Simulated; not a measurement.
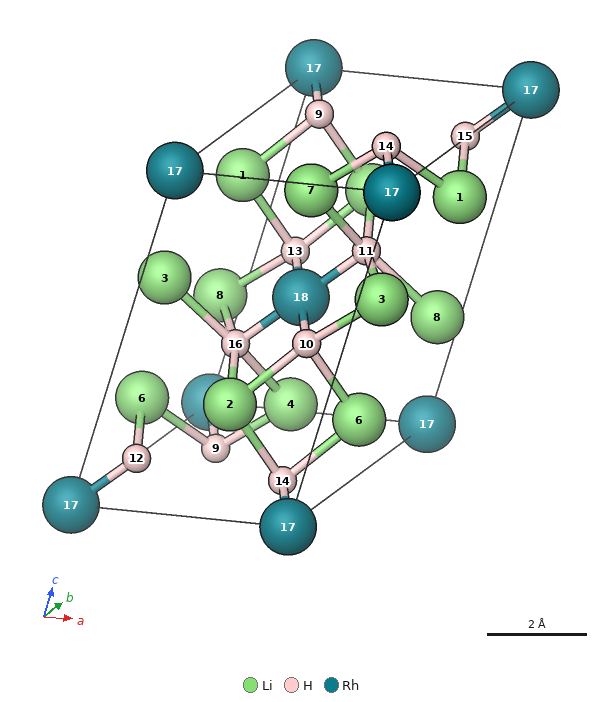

**Figure 1.** The input geometry (ball-and-stick view of the reduced cell, seen at an oblique angle; atoms are numbered from 1 in the order of the input). Near neighbours in the crystal (not all of them lie inside the picture): Li has 4 H at 1.96 to 2.08 Å; H has 4 Li at 1.96 to 2.08 Å and 1 Rh at 1.72 Å; Rh has 4 H at 1.72 Å.

**Li4RhH4: field-gradient calculation**

System: Li4RhH4 (I4/m, 18 atoms in the cell).
Method: DFT, PBE, plane-wave PAW, default files, scalar-relativistic, no spin polarisation.

It belongs to a series of runs on one base structure; here: core holes. Figures and captions count atoms from 1; the log counts them from 0 in places.

**Input**
```yaml
crystal:
  lattice:
    - [-3.169, 3.169, 2.0565]
    - [6.338, -6.338, 4.113]
    - [3.169, 3.169, -2.0565]
  atoms:
    - { symbol: Li, position: [0.7796073967, 0.1920128783, 0.1636331532] }
    - { symbol: Li, position: [0.7796073967, 0.6920128783, 0.1636331532] }
    - { symbol: Li, position: [0.6159742435, 0.3898036984, 0.3955816402] }
    - { symbol: Li, position: [0.6159742435, 0.8898036984, 0.3955816402] }
    - { symbol: Li, position: [0.2203926033, 0.3079871217, 0.8363668468] }
    - { symbol: Li, position: [0.2203926033, 0.8079871217, 0.8363668468] }
    - { symbol: Li, position: [0.3840257565, 0.1101963016, 0.6044183598] }
    - { symbol: Li, position: [0.3840257565, 0.6101963016, 0.6044183598] }
    - { symbol: H, position: [0.7372230157, 0.0323880498, 0.8019991153] }
    - { symbol: H, position: [0.7372230157, 0.5323880498, 0.8019991153] }
    - { symbol: H, position: [0.9352239004, 0.3686115079, 0.6724469161] }
    - { symbol: H, position: [0.9352239004, 0.8686115079, 0.6724469161] }
    - { symbol: H, position: [0.2627769843, 0.4676119502, 0.1980008847] }
    - { symbol: H, position: [0.2627769843, 0.9676119502, 0.1980008847] }
    - { symbol: H, position: [0.0647760996, 0.1313884921, 0.3275530839] }
    - { symbol: H, position: [0.0647760996, 0.6313884921, 0.3275530839] }
    - { symbol: Rh, position: [0.0, 0.0, 0.0] }
    - { symbol: Rh, position: [0.0, 0.5, 0.0] }
kpoints:
  mp_grid: { grid: [8, 4, 6] }
scf:
  occupations: { method: fermi_dirac, width: 0.05 }
hamiltonian:
  xc: pbe
  pseudopotentials: { kind: paw }
output:
  forces: true
  efg:
    quadrupole_moments_barn: { Li: -0.0401, H: 0.00285783 }
    contact_densities: true
  core_levels: { shells: { Rh: "3d" }, counted_from: fermi_level, add_spin: always }
```

Launched with:
```bash
dft run input.yaml --threads 1 --pin off --max-ram 2560MiB --backend cpu --events-out ev --progress --plain --runs-dir out
```

**Output**
```
Rh: output.efg is read without spin–orbit coupling, which moves field gradients at and beside such atoms by some per cent and up to a factor of two; PAW files take it under magnetization.noncollinear and magnetization.spin_orbit
Engine: dft, x86_64-unknown-linux-gnu
Pseudopotentials: kind: paw
Pseudopotential: Li, paw, valence charge 3, recommended cutoff 420 eV (normal), Li.paw
Pseudopotential: H, paw, valence charge 1, recommended cutoff 420 eV (normal), H.paw
Pseudopotential: Rh, paw, valence charge 17, recommended cutoff 420 eV (normal), Rh.paw
Functional definition: PBE
  parameter kappa = 0.804
  parameter beta = 0.06672455060314922
  exchange = pbe_x(kappa = kappa, mu = beta*pi^2/3)
  correlation = pbe_c(beta = beta)
Crystal: 18 atoms, lattice volume = 165.220 Å³
Basis set: ecut = 420 eV, 3257 PW (Γ), exchange–correlation on 72×144×72 points (8 copies of the dense FFT grid, shifted against one another)
Bands: 51, of which v1, the nominal top of the filled ones, is band 33 counted from 1 (32 counted from 0)
Symmetry: 4 space group operations
Space group: I4/m (ITA 87), of the structure as read, at distance tolerance 5.5e-5 Å
k-points: 100 of 192
Non-local potential: Li, projectors of the file, l = 0: 3, l = 1: 2, l = 2: 1
Non-local potential: H, projectors of the file, l = 0: 2, l = 1: 1
Non-local potential: Rh, projectors of the file, l = 0: 3, l = 1: 2, l = 2: 2, l = 3: 1
PAW form: soft (Blöchl's): semilocal exchange-correlation on the pseudo side does not see the compensation charge
PAW one-centre angular grid: Li, 110 points (default); XC on 64 Gauss nodes
PAW one-centre angular grid: H, 110 points (default); XC on 64 Gauss nodes
PAW one-centre angular grid: Rh, 590 points (default); XC on 64 Gauss nodes
Initial density: superposition of atomic densities (neutral atoms: chi_scale 0, normalization atom), corrected by the library's trained network
Initial wavefunctions: pseudopotential atomic-orbital guess
Functional: x = pbe(κ = 0.804, μ = 0.2195149727645171), c = pbe(β = 0.06672455060314922)
SCF iter   1: F=—  HF=-14577.751853 eV  |F-HF|=—  |Δ(HF+E_count)|=         —  Δρ=2.89e-3  dr2=1.79e-2  ethr=1.77e-3  ⟨swp⟩=6.0  Hψ=21456  notcnv=0  defer=549
preconditioner: auto → Kerker (q_TF=auto, 2.341 Å⁻¹)  [metal: Δε(μ)=0.013 eV  Ē_g=8.925 eV  σ=0.050 eV  W_gap=0.07  n_scr=32 (ndim 8)  ℏωp=16.8 eV  f_vac=0.000  D(μ)=2.51/eV (n_scr^D=10)]
SCF iter   2: F=—  HF=-14577.750411 eV  |F-HF|=—  |Δ(HF+E_count)|=   1.44e-3  Δρ=1.71e-3  dr2=8.92e-3  ethr=2.71e-5  ⟨swp⟩=1.3  Hψ=6003  notcnv=0  defer=772
SCF iter   3: F=—  HF=-14577.748398 eV  |F-HF|=—  |Δ(HF+E_count)|=   2.01e-3  Δρ=5.26e-4  dr2=7.53e-4  ethr=1.35e-5  ⟨swp⟩=2.0  Hψ=5449  notcnv=0  defer=772
SCF iter   4: F=—  HF=-14577.748255 eV  |F-HF|=—  |Δ(HF+E_count)|=   1.43e-4  Δρ=1.66e-4  dr2=6.68e-5  ethr=1.14e-6  ⟨swp⟩=2.5  Hψ=5694  notcnv=0  defer=772
SCF iter   5: F=—  HF=-14577.748384 eV  |F-HF|=—  |Δ(HF+E_count)|=   1.29e-4  Δρ=4.62e-5  dr2=4.95e-6  ethr=1.01e-7  ⟨swp⟩=2.0  Hψ=4837  notcnv=0  defer=772
SCF iter   6: F=—  HF=-14577.748384 eV  |F-HF|=—  |Δ(HF+E_count)|=   1.21e-7  Δρ=1.13e-5  dr2=2.93e-7  ethr=7.50e-9  ⟨swp⟩=2.2  Hψ=5432  notcnv=0  defer=772
SCF iter   7: F=-14577.748384 eV  HF=-14577.748384 eV  |F-HF|=5.81e-9  |Δ(HF+E_count)|=   1.78e-8  Δρ=2.55e-6  dr2=1.70e-8  ethr=1.52e-10  ⟨swp⟩=13.8  Hψ=25500  notcnv=0
SCF 1 converged in 7 iterations: F = -14577.748384 eV  dr2 = 1.70e-8
  greatest PAW one-centre occupation: 1.000 electrons in one spin orbital (limit 2), on the Rh atom at site 17 (counted from 0), in its partial waves of l = 0
── core hole 1/1: 3d of Rh 16 ──
── 3d of Rh 16: 306.943 eV over the cell without the hole, in 11 iterations ──
SCF converged after 7 iterations
Free energy (F): -14577.748384 eV
Harris-Foulkes:  -14577.748384 eV  (|F-HF|=5.81e-9)
Internal energy: -14577.727378 eV  (E = F + TS)
E sigma→0 (E₀):  -14577.737881 eV
Entropy (-TS):   -0.021006 eV (-1.167 meV/atom)
Fermi energy:    5.969139 eV
--- Per-component energies (eV) ---
  E_band       = -1354.651263
  E_kinetic    = 1436.906526
  E_local      = -7049.602685  (includes V_loc(G=0)·N_el)
  E_nonlocal   = 453.969284
  E_hartree    = 2609.992432
  E_xc         = -605.208094
  E_vxc        = -765.602249  (∫ρ·V_xc dr)
  E_paw        = -7346.868821  (= ΣΔE_a)
  E_vpaw       = -650.292743  (= ΣTr[D̂ρ^β])
  E_aug_tail   = -0.006730  (compensation charges beyond the density's cutoff)
  E_ewald      = -4076.909290
  E_smearing   = -0.021006  (= −TS)
  E_closure    = -0.000000  (closes the sum)
  Σ components = -14577.748384   (vs F -14577.748384, Δ=0.00e0)
--- Forces (eV/Å), atoms counted from 1 ---
  atom   1  Li    -0.00261151     0.01232342    -0.00007165
  atom   2  Li    -0.00261151     0.01232342    -0.00007165
  atom   3  Li     0.01164723     0.00380712    -0.00003068
  atom   4  Li     0.01164723     0.00380712    -0.00003068
  atom   5  Li     0.00261151    -0.01232342     0.00007165
  atom   6  Li     0.00261151    -0.01232342     0.00007165
  atom   7  Li    -0.01164723    -0.00380712     0.00003068
  atom   8  Li    -0.01164723    -0.00380712     0.00003068
  atom   9  H      0.00270979     0.00982945    -0.00220664
  atom  10  H      0.00270979     0.00982945    -0.00220664
  atom  11  H      0.00606947    -0.00106025     0.00178217
  atom  12  H      0.00606947    -0.00106025     0.00178217
  atom  13  H     -0.00270979    -0.00982945     0.00220664
  atom  14  H     -0.00270979    -0.00982945     0.00220664
  atom  15  H     -0.00606947     0.00106025    -0.00178217
  atom  16  H     -0.00606947     0.00106025    -0.00178217
  atom  17  Rh     0.00000000     0.00000000     0.00000000
  atom  18  Rh     0.00000000     0.00000000     0.00000000
  max |Σ_I F_I| component: 7.81e-18 eV/Å
--- PAW observables at the nuclei: V_zz in 10²¹ V/m², potentials from the cell's mean, atoms counted from 1 ---
  atom   1  Li V_zz =    +0.171123   η = 0.9996   by run symmetry: allowed   C_q = -0.1659 MHz
            electrostatic potential = -166.724979 V   contact ρ = 94.602284 e/Å³
  atom   2  Li V_zz =    +0.171123   η = 0.9996   by run symmetry: allowed   C_q = -0.1659 MHz
            electrostatic potential = -166.724979 V   contact ρ = 94.602284 e/Å³
  atom   3  Li V_zz =    +0.172489   η = 0.9818   by run symmetry: allowed   C_q = -0.1672 MHz
            electrostatic potential = -166.722426 V   contact ρ = 94.600966 e/Å³
  atom   4  Li V_zz =    +0.172489   η = 0.9818   by run symmetry: allowed   C_q = -0.1672 MHz
            electrostatic potential = -166.722426 V   contact ρ = 94.600966 e/Å³
  atom   5  Li V_zz =    +0.171123   η = 0.9996   by run symmetry: allowed   C_q = -0.1659 MHz
            electrostatic potential = -166.724979 V   contact ρ = 94.602284 e/Å³
  atom   6  Li V_zz =    +0.171123   η = 0.9996   by run symmetry: allowed   C_q = -0.1659 MHz
            electrostatic potential = -166.724979 V   contact ρ = 94.602284 e/Å³
  atom   7  Li V_zz =    +0.172489   η = 0.9818   by run symmetry: allowed   C_q = -0.1672 MHz
            electrostatic potential = -166.722426 V   contact ρ = 94.600966 e/Å³
  atom   8  Li V_zz =    +0.172489   η = 0.9818   by run symmetry: allowed   C_q = -0.1672 MHz
            electrostatic potential = -166.722426 V   contact ρ = 94.600966 e/Å³
  atom   9  H  V_zz =    +0.667263   η = 0.2201   by run symmetry: allowed   C_q = +0.0461 MHz
            electrostatic potential = -39.460308 V   contact ρ = 2.782918 e/Å³
  atom  10  H  V_zz =    +0.667263   η = 0.2201   by run symmetry: allowed   C_q = +0.0461 MHz
            electrostatic potential = -39.460308 V   contact ρ = 2.782918 e/Å³
  atom  11  H  V_zz =    +0.664668   η = 0.2208   by run symmetry: allowed   C_q = +0.0459 MHz
            electrostatic potential = -39.461651 V   contact ρ = 2.782234 e/Å³
  atom  12  H  V_zz =    +0.664668   η = 0.2208   by run symmetry: allowed   C_q = +0.0459 MHz
            electrostatic potential = -39.461651 V   contact ρ = 2.782234 e/Å³
  atom  13  H  V_zz =    +0.667263   η = 0.2201   by run symmetry: allowed   C_q = +0.0461 MHz
            electrostatic potential = -39.460308 V   contact ρ = 2.782918 e/Å³
  atom  14  H  V_zz =    +0.667263   η = 0.2201   by run symmetry: allowed   C_q = +0.0461 MHz
            electrostatic potential = -39.460308 V   contact ρ = 2.782918 e/Å³
  atom  15  H  V_zz =    +0.664668   η = 0.2208   by run symmetry: allowed   C_q = +0.0459 MHz
            electrostatic potential = -39.461651 V   contact ρ = 2.782234 e/Å³
  atom  16  H  V_zz =    +0.664668   η = 0.2208   by run symmetry: allowed   C_q = +0.0459 MHz
            electrostatic potential = -39.461651 V   contact ρ = 2.782234 e/Å³
  atom  17  Rh V_zz =    +1.374233   η = 0.1239   by run symmetry: allowed
            electrostatic potential = -7011.536924 V   contact ρ = 789874.265906 e/Å³
  atom  18  Rh V_zz =    +1.374233   η = 0.1239   by run symmetry: allowed
            electrostatic potential = -7011.536924 V   contact ρ = 789874.265906 e/Å³
--- Band table (eV; the first three rows and the last of 100) ---
  k-point 0: bands = ["-72.5293", "-72.5292", "-40.6392", "-40.6379", "-40.6376", "-40.6356", "-40.5084", "-40.4878", "-40.4777", "-40.4737", "-40.4710", "-40.4613", "-40.4610", "-40.4594", "-40.0858", "-40.0828", "-2.3394", "-1.3221", "-0.3954", "-0.1143", "0.6514", "1.3156", "2.0249", "2.0274", "2.7681", "3.0430", "3.0728", "3.3788", "3.4460", "3.5565", "3.5578", "4.6588", "5.5074", "6.5092", "7.1990", "7.5088", "9.3145", "9.5436", "10.4219", "10.4224", "10.6672", "10.9975", "11.1681", "11.3596", "11.3857", "11.3868", "11.3891", "12.4957", "12.8246", "13.0898", "14.2696"]
  k-point 1: bands = ["-72.5293", "-72.5292", "-40.6408", "-40.6393", "-40.6373", "-40.6369", "-40.5035", "-40.4898", "-40.4743", "-40.4742", "-40.4719", "-40.4622", "-40.4603", "-40.4599", "-40.0858", "-40.0828", "-2.1848", "-1.3122", "-0.4352", "-0.1493", "0.8043", "1.1511", "1.4030", "2.1039", "2.9269", "3.0709", "3.1224", "3.4048", "3.4993", "3.5329", "3.6283", "4.6316", "5.3498", "6.6716", "7.3518", "7.7983", "9.0006", "9.9435", "9.9451", "10.1626", "10.2219", "10.2544", "10.8494", "11.6012", "11.6448", "11.6759", "12.1701", "12.9213", "13.1152", "13.2100", "14.2075"]
  k-point 2: bands = ["-72.5293", "-72.5292", "-40.6493", "-40.6396", "-40.6370", "-40.6361", "-40.4948", "-40.4898", "-40.4755", "-40.4732", "-40.4729", "-40.4623", "-40.4609", "-40.4592", "-40.0858", "-40.0828", "-1.7495", "-1.3116", "-0.4375", "-0.2353", "0.3811", "0.8242", "1.1276", "2.3289", "3.0293", "3.0660", "3.1651", "3.4284", "3.4864", "3.5050", "3.7835", "4.6123", "5.3151", "6.7389", "7.2428", "8.1179", "8.9409", "9.0154", "9.7752", "9.9009", "9.9205", "10.4715", "10.9836", "11.6277", "12.2472", "12.2668", "12.5853", "12.9852", "13.5410", "14.2233", "14.5433"]
  k-point 99: bands = ["-72.5293", "-72.5293", "-40.6460", "-40.6460", "-40.6442", "-40.6442", "-40.4801", "-40.4801", "-40.4735", "-40.4735", "-40.4706", "-40.4706", "-40.4609", "-40.4609", "-40.0843", "-40.0843", "-1.0023", "-1.0023", "-0.6730", "-0.6730", "0.8479", "0.8479", "1.0409", "1.0409", "3.2258", "3.2258", "3.5663", "3.5663", "3.6292", "3.6292", "3.6594", "3.6594", "5.5579", "5.5579", "6.0611", "6.0611", "9.9507", "9.9507", "10.6645", "10.6645", "11.3508", "11.3508", "12.0033", "12.0033", "12.7783", "12.7783", "13.5713", "13.5713", "14.3864", "14.3864", "14.7670"]
--- Core levels from the Fermi level (as output.core_levels.counted_from types it; a hole's nearest image at 4.9 Å) ---
  the holes have spin, as output.core_levels.add_spin types it
  atom         alike  shell      binding/eV   shift/eV difference/eV images/eV   SCF
  Rh 16            2     3d         306.943     +0.000       306.943         –    11
  the dataset of Rh with a 3d hole: scattering error 0.003 eV; free atom: scalar-relativistic, large and small components
  the two lines of Rh's 3d: 3d3/2 +2.836 eV and 3d5/2 -1.890 eV off its levels, 2 : 3 in strength
```

**Results in brief**

| quantity | value |
| --- | --- |
| outcome | converged |
| space group (tolerance 0.01 Å) | I4/m (87) |
| electrons treated | 66 |
| free energy | −14577.7484 eV |
| Fermi energy | 5.969 eV |
| field gradient V_zz (10²¹ V/m²) | Li 0.17, Li 0.17, Li 0.17, Li 0.17, Li 0.17, Li 0.17, Li 0.17, Li 0.17 (the first 8 of 18 sites) |
| largest force (length of the vector) | 0.013 eV/Å |
| hardware | 1 thread of an x86-64 CPU, shared host |
| wall time | 71 s |
| peak memory | 1.4 GiB |

**Remarks**

Warnings of the run: the field gradients leave out spin–orbit coupling.
